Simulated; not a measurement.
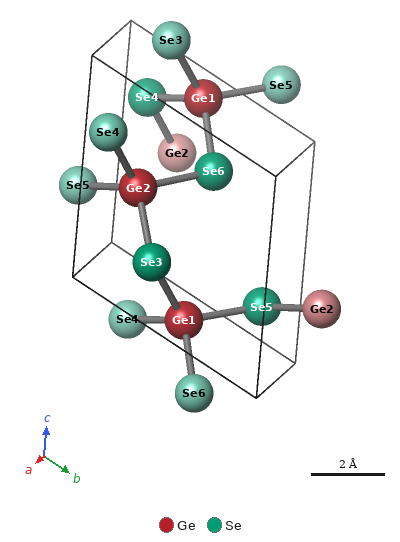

Fig. 1: The input geometry (ball-and-stick view of the reduced cell, seen slightly off an axis; neighbours outside the cell are drawn fainter; atoms are numbered from 1 in the order of the input). Near neighbours in the crystal (not all of them lie inside the picture): Ge has 4 Se at 2.40 Å; Se has 2 Ge at 2.40 Å.

## Single-point calculation, with input and output: GeSe2

- system: GeSe2 (I-42d, 6 atoms in the cell)
- method: DFT PBE, scalar-relativistic, plane waves, PAW, no spin polarisation

The structure derives from an entry of the Crystallography Open Database. It belongs to a series of runs on one base structure; here: formal polarisation by the Berry phase. Figures and captions count atoms from 1; the log counts them from 0 in places.

### Input
```yaml
crystal:
  lattice:
    - [-3.0349757687, 3.0349757687, 4.8247198231]
    - [3.0349757687, -3.0349757687, 4.8247198231]
    - [3.0349757687, 3.0349757687, -4.8247198231]
  atoms:
    - { symbol: Ge, position: [0.5, 0.5, 0.0] }
    - { symbol: Ge, position: [0.25, 0.75, 0.5] }
    - { symbol: Se, position: [0.3750525753, 0.858578033, -0.0164116293] }
    - { symbol: Se, position: [0.141421967, 0.1250103377, 0.5164745423] }
    - { symbol: Se, position: [0.8749896623, 0.3914642046, 1.0164116293] }
    - { symbol: Se, position: [0.6085357954, 0.6249474247, 0.4835254577] }
basis:
  ecutwfc: 420
  ecutrho_ratio: 4
kpoints:
  mp_grid: { grid: [8, 8, 8] }
hamiltonian:
  xc: pbe
scf:
  occupations: { method: fixed }
  convergence: { dr2_threshold: 1.0e-11 }
output:
  forces: true
  stress: true
  eigenvalues: true
  polarization: {}
```

Machine: 8 threads of Intel Xeon (Sapphire Rapids), 32 GiB of memory available, shared host.

Launch command:
```bash
dft run input.yaml --threads 8 --pin off --max-ram 15360MiB --backend cpu --events-out ev --progress --plain --runs-dir out
```

### Output
```
Engine: dft, x86_64-unknown-linux-gnu
Pseudopotentials: kind: paw
Pseudopotential: Ge, paw, valence charge 14, recommended cutoff 420 eV (normal), Ge.paw
Pseudopotential: Se, paw, valence charge 16, recommended cutoff 420 eV (normal), Se.paw
Functional definition: PBE
  parameter kappa = 0.804
  parameter beta = 0.06672455060314922
  exchange = pbe_x(kappa = kappa, mu = beta*pi^2/3)
  correlation = pbe_c(beta = beta)
Crystal: 6 atoms, lattice volume = 177.763 Å³
Basis set: ecut = 420 eV, 3433 PW (Γ), exchange–correlation on 90×90×90 points (8 copies of the dense FFT grid, shifted against one another)
Bands: 56, of which v1, the nominal top of the filled ones, is band 46 counted from 1 (45 counted from 0)
Symmetry: 4 space group operations
Space group: I-4 (ITA 82), of the structure as read, at distance tolerance 5.6e-5 Å
k-points: 78 of 512 (time reversal used)
Non-local potential: Ge, projectors of the file, l = 0: 2, l = 1: 2, l = 2: 3, l = 3: 1
Non-local potential: Se, projectors of the file, l = 0: 2, l = 1: 2, l = 2: 3, l = 3: 1
PAW form: soft (Blöchl's): semilocal exchange-correlation on the pseudo side does not see the compensation charge
PAW one-centre angular grid: Ge, 590 points (default); XC on 64 Gauss nodes
PAW one-centre angular grid: Se, 590 points (default); XC on 64 Gauss nodes
Initial density: superposition of atomic densities (neutral atoms: chi_scale 0, normalization atom), corrected by the library's trained network
Initial wavefunctions: pseudopotential atomic-orbital guess
Functional: x = pbe(κ = 0.804, μ = 0.2195149727645171), c = pbe(β = 0.06672455060314922)
SCF iter   1: F=—  HF=-30467.831428 eV  |F-HF|=—  |Δ(HF+E_count)|=         —  Δρ=1.07e-3  dr2=1.77e-3  ethr=1.77e-3  ⟨swp⟩=5.0  Hψ=13773  notcnv=0  defer=624
preconditioner: auto → Resta (q_TF=auto, 2.445 Å⁻¹)  ε∞=3.4  [insulator: Δε(μ)=1.642 eV  Ē_g=10.078 eV  n_scr=50 (ndim 8)  ℏωp=15.8 eV  f_vac=0.172  ε∞_Penn≈3.4]
SCF iter   2: F=—  HF=-30467.830811 eV  |F-HF|=—  |Δ(HF+E_count)|=   6.17e-4  Δρ=6.62e-4  dr2=5.02e-4  ethr=1.92e-6  ⟨swp⟩=2.0  Hψ=7254  notcnv=0  defer=624
SCF iter   3: F=—  HF=-30467.831047 eV  |F-HF|=—  |Δ(HF+E_count)|=   2.36e-4  Δρ=2.69e-4  dr2=9.76e-5  ethr=5.46e-7  ⟨swp⟩=2.0  Hψ=6331  notcnv=0  defer=624
SCF iter   4: F=—  HF=-30467.831217 eV  |F-HF|=—  |Δ(HF+E_count)|=   1.70e-4  Δρ=8.50e-5  dr2=1.17e-5  ethr=1.06e-7  ⟨swp⟩=2.0  Hψ=5551  notcnv=0  defer=621
SCF iter   5: F=—  HF=-30467.831236 eV  |F-HF|=—  |Δ(HF+E_count)|=   1.91e-5  Δρ=3.09e-5  dr2=1.34e-6  ethr=1.28e-8  ⟨swp⟩=2.0  Hψ=6175  notcnv=0  defer=232
SCF iter   6: F=—  HF=-30467.831275 eV  |F-HF|=—  |Δ(HF+E_count)|=   3.90e-5  Δρ=8.60e-6  dr2=1.63e-7  ethr=1.45e-9  ⟨swp⟩=2.0  Hψ=7735  notcnv=0  defer=221
SCF iter   7: F=—  HF=-30467.831275 eV  |F-HF|=—  |Δ(HF+E_count)|=   9.70e-8  Δρ=2.85e-6  dr2=1.83e-8  ethr=1.78e-10  ⟨swp⟩=2.0  Hψ=7735  notcnv=0  defer=221
SCF iter   8: F=—  HF=-30467.831276 eV  |F-HF|=—  |Δ(HF+E_count)|=   3.15e-8  Δρ=9.46e-7  dr2=1.54e-9  ethr=1.98e-11  ⟨swp⟩=2.0  Hψ=7735  notcnv=0  defer=221
SCF iter   9: F=—  HF=-30467.831276 eV  |F-HF|=—  |Δ(HF+E_count)|=   2.37e-9  Δρ=2.01e-7  dr2=9.33e-11  ethr=1.67e-12  ⟨swp⟩=2.0  Hψ=6175  notcnv=0  defer=221
SCF iter  10: F=-30467.831276 eV  HF=-30467.831276 eV  |F-HF|=7.28e-12  |Δ(HF+E_count)|=  1.71e-10  Δρ=3.89e-8  dr2=2.86e-12  ethr=1.00e-12  ⟨swp⟩=10.9  Hψ=24260  notcnv=0
SCF 1 converged in 10 iterations: F = -30467.831276 eV  dr2 = 2.86e-12
  greatest PAW one-centre occupation: 1.000 electrons in one spin orbital (limit 2), on the Se atom at site 4 (counted from 0), in its partial waves of l = 2
```

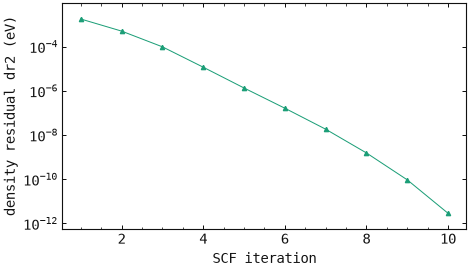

Fig. 2: Convergence of the self-consistent field: density residual dr2 against the SCF iteration. The residual falls at every step.

```
NSCF: frozen V_eff on 80 k-points
SCF converged after 10 iterations
Free energy (F): -30467.831276 eV
Harris-Foulkes:  -30467.831276 eV  (|F-HF|=7.28e-12)
Internal energy: -30467.831276 eV  (E = F + TS)
E sigma→0 (E₀):  -30467.831276 eV
Fermi energy:    4.887187 eV
--- Per-component energies (eV) ---
  E_band       = -2088.614857
  E_kinetic    = 691.025520
  E_local      = -16766.994075  (includes V_loc(G=0)·N_el)
  E_nonlocal   = -1543.207877
  E_hartree    = 7900.747666
  E_xc         = -564.664672
  E_vxc        = -517.321145  (∫ρ·V_xc dr)
  E_paw        = -11687.063430  (= ΣΔE_a)
  E_vpaw       = 246.389104  (= ΣTr[D̂ρ^β])
  E_aug_tail   = -0.001680  (compensation charges beyond the density's cutoff)
  E_ewald      = -8497.672727
  E_smearing   = -0.000000  (= −TS)
  E_closure    = -0.000000  (closes the sum)
  Σ components = -30467.831276   (vs F -30467.831276, Δ=0.00e0)
--- Forces (eV/Å), atoms counted from 1 ---
  atom   1  Ge     0.00000000     0.00000000     0.00000000
  atom   2  Ge     0.00000000     0.00000000     0.00000000
  atom   3  Se    -0.00060940    -0.00045337    -0.00029611
  atom   4  Se    -0.00045337     0.00060940     0.00029611
  atom   5  Se     0.00060940     0.00045337    -0.00029611
  atom   6  Se     0.00045337    -0.00060940     0.00029611
  max |Σ_I F_I| component: 7.94e-17 eV/Å
--- Stress (GPa, compression-positive) ---
       -0.003928      -0.000000      -0.000000
        0.000000      -0.003928      -0.000000
       -0.000000      -0.000000      -0.006176
  P = ⅓ Tr σ = -0.0047 GPa (-0.047 kbar)
--- Band table (eV; the first three rows and the last of 78) ---
  k-point 0: bands = ["-42.1355", "-42.1353", "-42.1353", "-42.1351", "-42.1346", "-42.1343", "-42.1342", "-42.1342", "-41.9849", "-41.9847", "-41.9847", "-41.9847", "-41.9289", "-41.9289", "-41.9288", "-41.9288", "-41.8978", "-41.8977", "-41.8977", "-41.8977", "-19.7553", "-19.7475", "-19.7475", "-19.7449", "-19.7363", "-19.7363", "-19.7189", "-19.7165", "-19.7156", "-19.7122", "-8.9418", "-7.1781", "-7.1781", "-6.8252", "-3.9540", "-0.8961", "0.6069", "0.6069", "1.4522", "1.8322", "3.2214", "3.2214", "3.3210", "4.5297", "4.5297", "4.8872", "6.5710", "7.3844", "7.6945", "9.2797", "9.2797", "9.8464", "11.4319", "11.6917", "11.6917", "12.6817"]
  k-point 1: bands = ["-42.1355", "-42.1353", "-42.1353", "-42.1351", "-42.1346", "-42.1343", "-42.1342", "-42.1342", "-41.9849", "-41.9847", "-41.9847", "-41.9847", "-41.9289", "-41.9289", "-41.9288", "-41.9288", "-41.8978", "-41.8978", "-41.8977", "-41.8977", "-19.7551", "-19.7482", "-19.7471", "-19.7443", "-19.7367", "-19.7366", "-19.7188", "-19.7162", "-19.7157", "-19.7123", "-8.8807", "-7.2686", "-7.1944", "-6.8563", "-3.8395", "-1.0843", "0.6637", "0.7847", "1.5540", "1.7886", "3.2242", "3.2676", "3.4336", "4.1964", "4.4820", "4.7386", "6.8787", "7.4415", "7.9333", "9.1302", "9.3412", "9.9140", "11.2158", "11.2607", "12.2133", "12.4350"]
  k-point 2: bands = ["-42.1354", "-42.1353", "-42.1352", "-42.1351", "-42.1345", "-42.1343", "-42.1343", "-42.1343", "-41.9849", "-41.9847", "-41.9847", "-41.9847", "-41.9289", "-41.9289", "-41.9288", "-41.9288", "-41.8978", "-41.8978", "-41.8977", "-41.8977", "-19.7545", "-19.7495", "-19.7458", "-19.7432", "-19.7378", "-19.7376", "-19.7184", "-19.7161", "-19.7155", "-19.7126", "-8.7050", "-7.4953", "-7.2258", "-6.9504", "-3.5334", "-1.5186", "0.8657", "1.1633", "1.6452", "1.7960", "3.0446", "3.2943", "3.7132", "4.1304", "4.3603", "4.4156", "7.0892", "7.3627", "8.4161", "9.0909", "9.5879", "9.6990", "10.4435", "11.2673", "12.0586", "12.5698"]
  k-point 77: bands = ["-42.1353", "-42.1353", "-42.1352", "-42.1352", "-42.1344", "-42.1344", "-42.1343", "-42.1343", "-41.9848", "-41.9848", "-41.9847", "-41.9847", "-41.9289", "-41.9289", "-41.9288", "-41.9288", "-41.8977", "-41.8977", "-41.8977", "-41.8977", "-19.7501", "-19.7499", "-19.7487", "-19.7487", "-19.7350", "-19.7350", "-19.7177", "-19.7176", "-19.7141", "-19.7140", "-8.1105", "-8.1103", "-7.2313", "-7.2313", "-2.4895", "-2.4891", "1.3253", "1.3253", "2.7849", "2.7857", "2.8777", "2.8777", "3.1239", "3.1245", "4.5259", "4.5259", "6.5295", "6.5295", "7.9501", "7.9501", "9.4506", "9.4514", "11.5057", "11.5057", "11.7123", "11.7134"]
--- Formal polarisation (Berry phase): one branch of a lattice of values; only differences between neighbouring runs are physical ---
  axis  mesh            electronic          ionic      p = total  spread (rad)  least overlap  resolved gap  δp at fixed H ≤   (phases in cycles; p mod 2; gap in eV; gap and δp judge the states as solved, not the mesh's step, its correction or the SCF's stop)
  b1    8×8×8           0.50000000    42.50000000    43.00000000      0.092121         0.9205        1.6838           5.9e-6
  b2    8×8×8          -0.50000000    49.50000000    49.00000000      0.092121         0.9205        1.6838           5.9e-6
  b3    8×8×8           1.00000000    39.00000000    40.00000000      0.000076         0.9013        1.6838           6.8e-6
  quantum along a1:   0.07265339 e/Å² =   116.403563 µC/cm²
  quantum along a2:   0.07265339 e/Å² =   116.403563 µC/cm²
  quantum along a3:   0.07265339 e/Å² =   116.403563 µC/cm²
  P = (  0.78536314,   0.58048580,   1.41134405) e/Å² = ( 1258.290471,   930.040783,  2261.222457) µC/cm²  (mod the quanta)
```

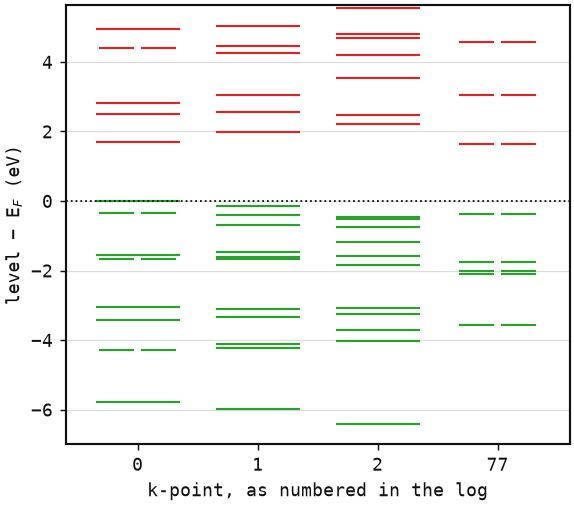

Fig. 3: Kohn–Sham levels near the Fermi level (dotted) at the few k-points that the log prints; levels within 0.02 eV of each other stand side by side. Among these points the highest filled and lowest empty levels are 1.64 eV apart, which is the gap on the mesh.

### Key numbers

- outcome: converged
- space group (tolerance 0.01 Å): I-42d (122)
- electrons treated: 92
- free energy: −30467.8313 eV
- Fermi energy: 4.887 eV
- gap on the k-point mesh: 1.64 eV
- pressure: 0.00 GPa
- largest force (length of the vector): 0.001 eV/Å
- wall time: 22 s (CPU time 2.7 min)
- peak memory: 2.1 GiB
